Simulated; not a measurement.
# GaAs+ (quartet): wave-function methods side by side, cc-pVDZ

Aim: climb from Hartree-Fock through coupled cluster and multireference methods for GaAs+ (quartet) at one geometry and basis, and see what each rung misses.

Program: an electronic-structure code, Gaussian basis. Level of theory: cc-pVDZ, core rule «outside noble gas», up to 28 orbitals frozen. These are calculated values, not measurements.

The runs, in order: UHF; CCSD(T) on ROHF; CCSD(T) on UHF; BCCD(T) on ROHF; CISD as a restricted active space (open shells left free, so some higher excitations enter); CCSDT(Q) on ROHF; CCSDT(Q) on UHF; CCSDTQ on ROHF; CCSDTQ on UHF; CASSCF and MRCISD+Q, 7 electrons in 8 orbitals; CASSCF and NEVPT2, 7 electrons in 8 orbitals; Full CI.

8 further runs of the same task are left out: 2 for a known fault of the program, 6 set aside as unsound or not needed. Runs told in other sessions of the task aren't counted.

### Step 1. The geometry

The geometry is a PBE0/def2-TZVP stationary point (not a proven minimum) of the parent state, kept for this charge and spin. No spin-orbit coupling is included. The filled d shell of Ga, As may be among the frozen orbitals whatever the setting's name suggests.

2 atoms, charge 1, spin multiplicity 4.

Atoms are counted from 1 here; the program's logs count them from 0.

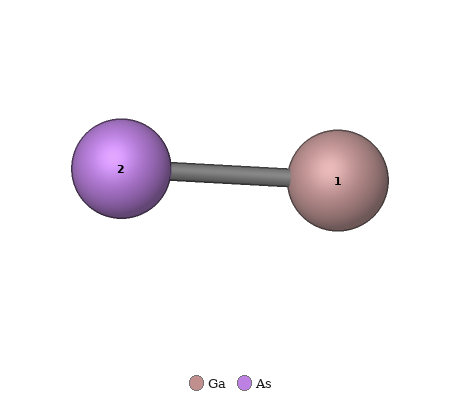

The structure; gallium pink, arsenic purple; atoms are numbered from 1 in the order of the file.

Coordinates:

```xyz
2
charge 1, multiplicity 4
Ga    0.00000    0.00000    0.00000
As    0.00000    0.00000    2.32730
```

In the tables R marks a restricted open-shell determinant and U an unrestricted one; 'valence' is the active space of 7 electrons in 8 orbitals; energies count from the table's Hartree-Fock row.

### Step 2. UHF

Input file in.yaml:

```yaml
crystal:
  periodic: [false, false, false]
  atoms:
    - {symbol: Ga, position_ang: [0.000000, 0.000000, 0.000000]}
    - {symbol: As, position_ang: [0.000000, 0.000000, 2.327300]}
basis:
  gaussian: {orbitals: cc-pVDZ}
total_charge: 1
magnetization: {spin_polarized: true, initial_magnetization: 3}
hamiltonian: {xc: hf}
output: {orbitals: {seedname: orbitals}}
```

The run is started by

```console
$ dft run in.yaml --threads 1 --pin off --events-out ev --progress --plain --max-ram 4096MiB --backend cpu
```

What it wrote:

```text
Functional definition: HF
  name "HF"
  cite "Fock, Z. Phys. 61, 126 (1930) doi:10.1007/BF01340294"
  parent pbe
  exchange = exact_x
  correlation = 0
650 factors; integrals over basis functions are off by at most 6.4e-4 eV
mean field evaluation 1: about -113120.7327 eV, gradient 8.1e0 eV
mean field evaluation 2: about -113120.7376 eV, gradient 8.1e0 eV
mean field evaluation 4: about -113121.4524 eV, gradient 1.1e0 eV
mean field evaluation 8: about -113121.4860 eV, gradient 6.2e-3 eV
mean field evaluation 16: about -113114.3229 eV, gradient 1.3e0 eV
mean field -113121.48597528 eV, -4157.1379330944 hartree, gradient 2.9e-5 eV, S^2 3.780471; 1 other end points of the search recorded, 0 dependent functions left out
reference -113121.48597528 eV, -4157.1379330944 hartree; 33, 30 occupied and 21, 24 virtual orbitals, 650 factors
Total energy: -113121.48597528 eV, -4157.1379330944 hartree
```

It took 2.1 s on 1 thread of AMD EPYC 7R13, shared host.

From the report: ⟨S²⟩ of the determinant 3.780 (pure quartet: 3.75).

### Step 3. CCSD(T) on ROHF

Input file in.yaml:

```yaml
crystal:
  periodic: [false, false, false]
  atoms:
    - {symbol: Ga, position_ang: [0.000000, 0.000000, 0.000000]}
    - {symbol: As, position_ang: [0.000000, 0.000000, 2.327300]}
basis:
  gaussian: {orbitals: cc-pVDZ}
total_charge: 1
magnetization: {spin_polarized: false, initial_magnetization: 3}
correlation: {method: ccsd_t, electrons: outside_noble_gas}
output: {forces: true}
```

Same command.

What it wrote:

```text
Functional definition: HF
  name "HF"
  cite "Fock, Z. Phys. 61, 126 (1930) doi:10.1007/BF01340294"
  parent pbe
  exchange = exact_x
  correlation = 0
650 factors; integrals over basis functions are off by at most 6.4e-4 eV
mean field evaluation 1: about -113120.8666 eV, gradient 7.6e0 eV
mean field evaluation 2: about -113120.8702 eV, gradient 7.6e0 eV
mean field evaluation 4: about -113121.2824 eV, gradient 9.3e-1 eV
mean field evaluation 8: about -113121.2901 eV, gradient 5.3e-5 eV
mean field evaluation 16: about -113121.2897 eV, gradient 1.5e-1 eV
mean field evaluation 32: about -113121.2900 eV, gradient 6.6e-2 eV
mean field evaluation 64: about -113111.5459 eV, gradient 4.1e-4 eV
mean field evaluation 96: about -113117.5557 eV, gradient 1.2e-1 eV
mean field evaluation 128: about -113117.0459 eV, gradient 3.5e-2 eV
mean field -113121.29007635 eV, -4157.1307339415 hartree, gradient 2.8e-6 eV, S^2 3.750000; 4 other end points of the search recorded, 0 dependent functions left out
determinant -113121.29007635 eV, -4157.1307339415 hartree, with singles and doubles -113124.54457800 eV, -4157.2503346713 hartree
determinant -113117.04919206 eV, -4156.9748843184 hartree, with singles and doubles -113119.90775132 eV, -4157.0799344337 hartree
28 core orbitals not correlated: weight in the atoms' cores, before any rotation towards them, 0.997 or more for the frozen orbitals, at most 0.003 for the correlated occupied ones
reference -113121.29007635 eV, -4157.1307339415 hartree; 5, 2 occupied and 21, 24 virtual orbitals, 650 factors
second order -2.51618638 eV of doubles, -0.09250260 eV of singles
cycle   1  -3.25446449 eV  change    3.7e-5 eV  update   3.1e-4
cycle   2  -3.25444338 eV  change    2.1e-5 eV  update   1.8e-4
cycle   3  -3.25442072 eV  change    2.3e-5 eV  update   5.8e-5
cycle   4  -3.25442236 eV  change   -1.6e-6 eV  update   3.0e-5
cycle   5  -3.25444431 eV  change   -2.2e-5 eV  update   9.0e-6
cycle   6  -3.25444712 eV  change   -2.8e-6 eV  update   3.5e-6
cycle   7  -3.25444437 eV  change    2.8e-6 eV  update   1.6e-6
cycle   8  -3.25444326 eV  change    1.1e-6 eV  update   3.7e-7
perturbative correction -0.09424468 eV, -0.0034634281 hartree
the calculation of the forces begins
Total energy: -113124.63876429 eV, -4157.2537959534 hartree
Atom 0 at     0.000000     0.000000     0.000000 Å, force     0.000000     0.000000    -2.733638 eV/Å
Atom 1 at     0.000000     0.000000     2.327300 Å, force     0.000000    -0.000000     2.733638 eV/Å
Dipole moment:    -0.000000    -0.000000    -0.362785 e Å
```

Run time: 7.5 s. Hardware: 1 thread of AMD EPYC 7R13, shared host.

From the report: correlation -3.3487 eV; T1 0.025; largest double amplitude 0.07.

### Step 4. CCSD(T) on UHF

in.yaml: that of step 3 with these lines changed.

```diff
@@ -8,3 +8,3 @@
 total_charge: 1
-magnetization: {spin_polarized: false, initial_magnetization: 3}
+magnetization: {spin_polarized: true, initial_magnetization: 3}
 correlation: {method: ccsd_t, electrons: outside_noble_gas}
```

Launched as before.

What it wrote:

```text
Functional definition: HF
  name "HF"
  cite "Fock, Z. Phys. 61, 126 (1930) doi:10.1007/BF01340294"
  parent pbe
  exchange = exact_x
  correlation = 0
650 factors; integrals over basis functions are off by at most 6.4e-4 eV
mean field evaluation 1: about -113120.7327 eV, gradient 8.1e0 eV
mean field evaluation 2: about -113120.7376 eV, gradient 8.1e0 eV
mean field evaluation 4: about -113121.4524 eV, gradient 1.1e0 eV
mean field evaluation 8: about -113121.4860 eV, gradient 6.2e-3 eV
mean field evaluation 16: about -113121.4766 eV, gradient 3.8e-1 eV
mean field evaluation 32: about -113116.9191 eV, gradient 1.8e0 eV
mean field evaluation 64: about -113109.1983 eV, gradient 4.5e-3 eV
mean field evaluation 96: about -113117.6765 eV, gradient 5.6e-3 eV
mean field evaluation 128: about -113117.9923 eV, gradient 3.8e-2 eV
mean field -113121.48597528 eV, -4157.1379330944 hartree, gradient 2.7e-6 eV, S^2 3.780471; 4 other end points of the search recorded, 0 dependent functions left out
determinant -113121.48597528 eV, -4157.1379330944 hartree, with singles and doubles -113124.56603479 eV, -4157.2511231937 hartree
determinant -113117.99133580 eV, -4157.0095074621 hartree, with singles and doubles -113120.96087834 eV, -4157.1186361376 hartree
determinant -113116.11026397 eV, -4156.9403793475 hartree, with singles and doubles -113118.37818885 eV, -4157.0237240497 hartree
28 core orbitals not correlated: weight in the atoms' cores, before any rotation towards them, 0.997 or more for the frozen orbitals, at most 0.003 for the correlated occupied ones
reference -113121.48597528 eV, -4157.1379330944 hartree; 5, 2 occupied and 21, 24 virtual orbitals, 650 factors
second order -2.39072125 eV of doubles, -0.00000000 eV of singles
cycle   1  -3.08007350 eV  change   -1.4e-5 eV  update   4.0e-4
cycle   2  -3.08006224 eV  change    1.1e-5 eV  update   2.4e-4
cycle   3  -3.08004033 eV  change    2.2e-5 eV  update   7.0e-5
cycle   4  -3.08004274 eV  change   -2.4e-6 eV  update   3.6e-5
cycle   5  -3.08008099 eV  change   -3.8e-5 eV  update   1.3e-5
cycle   6  -3.08008772 eV  change   -6.7e-6 eV  update   4.1e-6
cycle   7  -3.08008566 eV  change    2.1e-6 eV  update   1.9e-6
cycle   8  -3.08008365 eV  change    2.0e-6 eV  update   5.1e-7
perturbative correction -0.08921317 eV, -0.0032785236 hartree
the calculation of the forces begins
Total energy: -113124.65527210 eV, -4157.2544026043 hartree
Atom 0 at     0.000000     0.000000     0.000000 Å, force    -0.000000    -0.000000    -2.732230 eV/Å
Atom 1 at     0.000000     0.000000     2.327300 Å, force     0.000000     0.000000     2.732230 eV/Å
Dipole moment:    -0.000000     0.000000    -0.362672 e Å
```

Wall time 7.5 s (1 thread of AMD EPYC 7R13, shared host).

From the report: ⟨S²⟩ of the determinant 3.780 (pure quartet: 3.75); correlation -3.1693 eV; T1 0.023; largest double amplitude 0.07.

### Step 5. BCCD(T) on ROHF

Input file in.yaml:

```yaml
crystal:
  periodic: [false, false, false]
  atoms:
    - {symbol: Ga, position_ang: [0.000000, 0.000000, 0.000000]}
    - {symbol: As, position_ang: [0.000000, 0.000000, 2.327300]}
basis:
  gaussian: {orbitals: cc-pVDZ}
total_charge: 1
magnetization: {spin_polarized: false, initial_magnetization: 3}
correlation: {method: bccd_t, electrons: outside_noble_gas}
```

The command is unchanged.

What it wrote:

```text
Functional definition: HF
  name "HF"
  cite "Fock, Z. Phys. 61, 126 (1930) doi:10.1007/BF01340294"
  parent pbe
  exchange = exact_x
  correlation = 0
650 factors; integrals over basis functions are off by at most 6.4e-4 eV
mean field evaluation 1: about -113120.8666 eV, gradient 7.6e0 eV
mean field evaluation 2: about -113120.8702 eV, gradient 7.6e0 eV
mean field evaluation 4: about -113121.2824 eV, gradient 9.3e-1 eV
mean field evaluation 8: about -113121.2901 eV, gradient 5.3e-5 eV
mean field evaluation 16: about -113121.2897 eV, gradient 1.5e-1 eV
mean field evaluation 32: about -113121.2900 eV, gradient 6.6e-2 eV
mean field evaluation 64: about -113111.5459 eV, gradient 4.1e-4 eV
mean field evaluation 96: about -113117.5557 eV, gradient 1.2e-1 eV
mean field evaluation 128: about -113117.0459 eV, gradient 3.5e-2 eV
mean field -113121.29007635 eV, -4157.1307339415 hartree, gradient 2.8e-6 eV, S^2 3.750000; 4 other end points of the search recorded, 0 dependent functions left out
determinant -113121.29007635 eV, -4157.1307339415 hartree, with singles and doubles -113124.54457800 eV, -4157.2503346713 hartree
determinant -113117.04919206 eV, -4156.9748843184 hartree, with singles and doubles -113119.90775132 eV, -4157.0799344337 hartree
28 core orbitals not correlated: weight in the atoms' cores, before any rotation towards them, 0.997 or more for the frozen orbitals, at most 0.003 for the correlated occupied ones
reference -113121.29007635 eV, -4157.1307339415 hartree; 5, 2 occupied and 21, 24 virtual orbitals, 650 factors
second order -2.51618638 eV of doubles, -0.09250260 eV of singles
cycle   1  -3.25593071 eV  change   -1.4e-3 eV  update   5.9e-3
cycle   2  -3.25441999 eV  change    1.5e-3 eV  update   1.4e-3
cycle   3  -3.25364136 eV  change    7.8e-4 eV  update   7.6e-4
cycle   4  -3.25341349 eV  change    2.3e-4 eV  update   2.0e-4
cycle   5  -3.25340439 eV  change    9.1e-6 eV  update   7.5e-5
cycle   6  -3.25338407 eV  change    2.0e-5 eV  update   3.3e-5
cycle   7  -3.25337818 eV  change    5.9e-6 eV  update   1.6e-5
cycle   8  -3.25337627 eV  change    1.9e-6 eV  update   6.2e-6
perturbative correction -0.09445339 eV, -0.0034710980 hartree
Total energy: -113124.63790601 eV, -4157.2537644123 hartree
```

Wall time 6 s (1 thread of AMD EPYC 7R13, shared host).

From the report: correlation -3.3478 eV; largest double amplitude 0.07.

### Step 6. CISD as a restricted active space (open shells left free, so some higher excitations enter)

in.yaml: that of step 5 with these lines changed.

```diff
@@ -9,2 +9,2 @@
 magnetization: {spin_polarized: false, initial_magnetization: 3}
-correlation: {method: bccd_t, electrons: outside_noble_gas}
+correlation: {active_space: {ras: {orbitals: [2, 3, 21], electrons: 7, max_holes: 2, max_particles: 2}, fixed_orbitals: true}}
```

The command is unchanged.

What it wrote:

```text
Functional definition: HF
  name "HF"
  cite "Fock, Z. Phys. 61, 126 (1930) doi:10.1007/BF01340294"
  parent pbe
  exchange = exact_x
  correlation = 0
650 factors; integrals over basis functions are off by at most 6.4e-4 eV
mean field evaluation 1: about -113120.8666 eV, gradient 7.6e0 eV
mean field evaluation 2: about -113120.8702 eV, gradient 7.6e0 eV
mean field evaluation 4: about -113121.2824 eV, gradient 9.3e-1 eV
mean field evaluation 8: about -113121.2901 eV, gradient 5.3e-5 eV
mean field evaluation 16: about -113117.0504 eV, gradient 1.1e-1 eV
mean field evaluation 32: about -113117.3310 eV, gradient 2.0e0 eV
mean field -113121.29007635 eV, -4157.1307339415 hartree, gradient 2.8e-6 eV, S^2 3.750000; 4 other end points of the search recorded, 0 dependent functions left out
reference -113121.29007635 eV, -4157.1307339415 hartree; 33, 30 occupied and 21, 24 virtual orbitals, 650 factors
state -113124.43878068 eV, -4157.2464466915 hartree
Total energy: -113124.43878068 eV, -4157.2464466915 hartree
```

It took 4.2 s on 1 thread of AMD EPYC 7R13, shared host.

From the report: 6,478 determinants.

### Step 7. CCSDT(Q) on ROHF

in.yaml: that of step 6 with these lines changed.

```diff
@@ -9,2 +9,2 @@
 magnetization: {spin_polarized: false, initial_magnetization: 3}
-correlation: {active_space: {ras: {orbitals: [2, 3, 21], electrons: 7, max_holes: 2, max_particles: 2}, fixed_orbitals: true}}
+correlation: {method: ccsdt_q, electrons: outside_noble_gas}
```

The command is unchanged.

What it wrote:

```text
Functional definition: HF
  name "HF"
  cite "Fock, Z. Phys. 61, 126 (1930) doi:10.1007/BF01340294"
  parent pbe
  exchange = exact_x
  correlation = 0
1052 factors; integrals over basis functions are off by at most 9.7e-8 eV
mean field evaluation 1: about -113120.8255 eV, gradient 7.6e0 eV
mean field evaluation 2: about -113120.8673 eV, gradient 7.6e0 eV
mean field evaluation 4: about -113121.2818 eV, gradient 9.4e-1 eV
mean field evaluation 8: about -113121.2902 eV, gradient 8.5e-4 eV
mean field evaluation 16: about -113121.2797 eV, gradient 1.1e0 eV
mean field evaluation 32: about -113110.3701 eV, gradient 1.4e1 eV
mean field evaluation 64: about -113111.5379 eV, gradient 9.7e-1 eV
mean field evaluation 96: about -113117.5105 eV, gradient 1.3e0 eV
mean field evaluation 128: about -113117.5563 eV, gradient 6.7e-4 eV
mean field evaluation 160: about -113116.5833 eV, gradient 2.9e-4 eV
mean field -113121.29017301 eV, -4157.1307374938 hartree, gradient 2.2e-6 eV, S^2 3.750000; 4 other end points of the search recorded, 0 dependent functions left out
determinant -113121.29017301 eV, -4157.1307374938 hartree, with singles and doubles -113124.54467386 eV, -4157.2503381939 hartree
determinant -113117.04929741 eV, -4156.9748881900 hartree, with singles and doubles -113119.90785727 eV, -4157.0799383273 hartree
28 core orbitals not correlated: weight in the atoms' cores, before any rotation towards them, 0.997 or more for the frozen orbitals, at most 0.003 for the correlated occupied ones
reference -113121.29017301 eV, -4157.1307374938 hartree; 5, 2 occupied and 21, 24 virtual orbitals, 1052 factors
second order -2.51618608 eV of doubles, -0.09250248 eV of singles
cycle   1  -3.07057088 eV  change   -4.6e-1 eV  update   7.0e-2
cycle   2  -3.32343756 eV  change   -2.5e-1 eV  update   3.2e-2
cycle   3  -3.36547453 eV  change   -4.2e-2 eV  update   1.5e-2
cycle   4  -3.36904937 eV  change   -3.6e-3 eV  update   6.6e-3
cycle   5  -3.37094919 eV  change   -1.9e-3 eV  update   2.6e-3
cycle   6  -3.37012972 eV  change    8.2e-4 eV  update   1.0e-3
cycle   7  -3.37024567 eV  change   -1.2e-4 eV  update   4.1e-4
cycle   8  -3.37046890 eV  change   -2.2e-4 eV  update   2.1e-4
cycle   9  -3.37034085 eV  change    1.3e-4 eV  update   8.9e-5
cycle  10  -3.37030252 eV  change    3.8e-5 eV  update   2.8e-5
cycle  11  -3.37032122 eV  change   -1.9e-5 eV  update   1.0e-5
cycle  12  -3.37032695 eV  change   -5.7e-6 eV  update   5.1e-6
cycle  13  -3.37032861 eV  change   -1.7e-6 eV  update   1.9e-6
cycle  14  -3.37032735 eV  change    1.3e-6 eV  update   8.7e-7
cycle  15  -3.37032659 eV  change    7.6e-7 eV  update   3.4e-7
perturbative correction -0.00550616 eV, -0.0002023477 hartree
Total energy: -113124.66600577 eV, -4157.2547970593 hartree
```

Wall time 9.5 s (1 thread of AMD EPYC 7R13, shared host).

From the report: correlation -3.3758 eV; T1 0.025; largest double amplitude 0.08.

### Step 8. CCSDT(Q) on UHF

in.yaml: that of step 7 with these lines changed.

```diff
@@ -8,3 +8,3 @@
 total_charge: 1
-magnetization: {spin_polarized: false, initial_magnetization: 3}
+magnetization: {spin_polarized: true, initial_magnetization: 3}
 correlation: {method: ccsdt_q, electrons: outside_noble_gas}
```

Same command.

What it wrote:

```text
Functional definition: HF
  name "HF"
  cite "Fock, Z. Phys. 61, 126 (1930) doi:10.1007/BF01340294"
  parent pbe
  exchange = exact_x
  correlation = 0
1052 factors; integrals over basis functions are off by at most 9.7e-8 eV
mean field evaluation 1: about -113120.6925 eV, gradient 8.1e0 eV
mean field evaluation 2: about -113120.7342 eV, gradient 8.1e0 eV
mean field evaluation 4: about -113121.4521 eV, gradient 1.1e0 eV
mean field evaluation 8: about -113121.4861 eV, gradient 4.0e-3 eV
mean field evaluation 16: about -113121.4040 eV, gradient 1.1e0 eV
mean field evaluation 32: about -113116.1104 eV, gradient 2.3e-6 eV
mean field evaluation 64: about -113108.1839 eV, gradient 1.5e1 eV
mean field evaluation 96: about -113116.7033 eV, gradient 2.6e-2 eV
mean field evaluation 128: about -113117.6690 eV, gradient 1.4e-1 eV
mean field evaluation 160: about -113117.9914 eV, gradient 2.9e-3 eV
mean field -113121.48607206 eV, -4157.1379366510 hartree, gradient 2.2e-6 eV, S^2 3.780471; 5 other end points of the search recorded, 0 dependent functions left out
determinant -113121.48607206 eV, -4157.1379366510 hartree, with singles and doubles -113124.56613082 eV, -4157.2511267225 hartree
determinant -113117.99144193 eV, -4157.0095113626 hartree, with singles and doubles -113120.96388052 eV, -4157.1187464660 hartree
determinant -113116.11038000 eV, -4156.9403836117 hartree, with singles and doubles -113118.37830837 eV, -4157.0237284419 hartree
28 core orbitals not correlated: weight in the atoms' cores, before any rotation towards them, 0.997 or more for the frozen orbitals, at most 0.003 for the correlated occupied ones
reference -113121.48607206 eV, -4157.1379366510 hartree; 5, 2 occupied and 21, 24 virtual orbitals, 1052 factors
second order -2.39072021 eV of doubles, -0.00000000 eV of singles
cycle   1  -2.85800110 eV  change   -4.7e-1 eV  update   7.3e-2
cycle   2  -3.13601161 eV  change   -2.8e-1 eV  update   3.6e-2
cycle   3  -3.18635044 eV  change   -5.0e-2 eV  update   1.7e-2
cycle   4  -3.19115059 eV  change   -4.8e-3 eV  update   7.5e-3
cycle   5  -3.19185399 eV  change   -7.0e-4 eV  update   2.5e-3
cycle   6  -3.19141199 eV  change    4.4e-4 eV  update   1.0e-3
cycle   7  -3.19159754 eV  change   -1.9e-4 eV  update   3.4e-4
cycle   8  -3.19179933 eV  change   -2.0e-4 eV  update   1.5e-4
cycle   9  -3.19172296 eV  change    7.6e-5 eV  update   6.1e-5
cycle  10  -3.19169597 eV  change    2.7e-5 eV  update   2.5e-5
cycle  11  -3.19171401 eV  change   -1.8e-5 eV  update   1.1e-5
cycle  12  -3.19171805 eV  change   -4.0e-6 eV  update   5.9e-6
cycle  13  -3.19171849 eV  change   -4.4e-7 eV  update   2.3e-6
cycle  14  -3.19171660 eV  change    1.9e-6 eV  update   1.1e-6
cycle  15  -3.19171574 eV  change    8.6e-7 eV  update   4.4e-7
perturbative correction -0.00555278 eV, -0.0002040607 hartree
Total energy: -113124.68334058 eV, -4157.2554341018 hartree
```

It took 10 s on 1 thread of AMD EPYC 7R13, shared host.

From the report: ⟨S²⟩ of the determinant 3.780 (pure quartet: 3.75); correlation -3.1973 eV; T1 0.025; largest double amplitude 0.08.

[end of part 1 of 2]
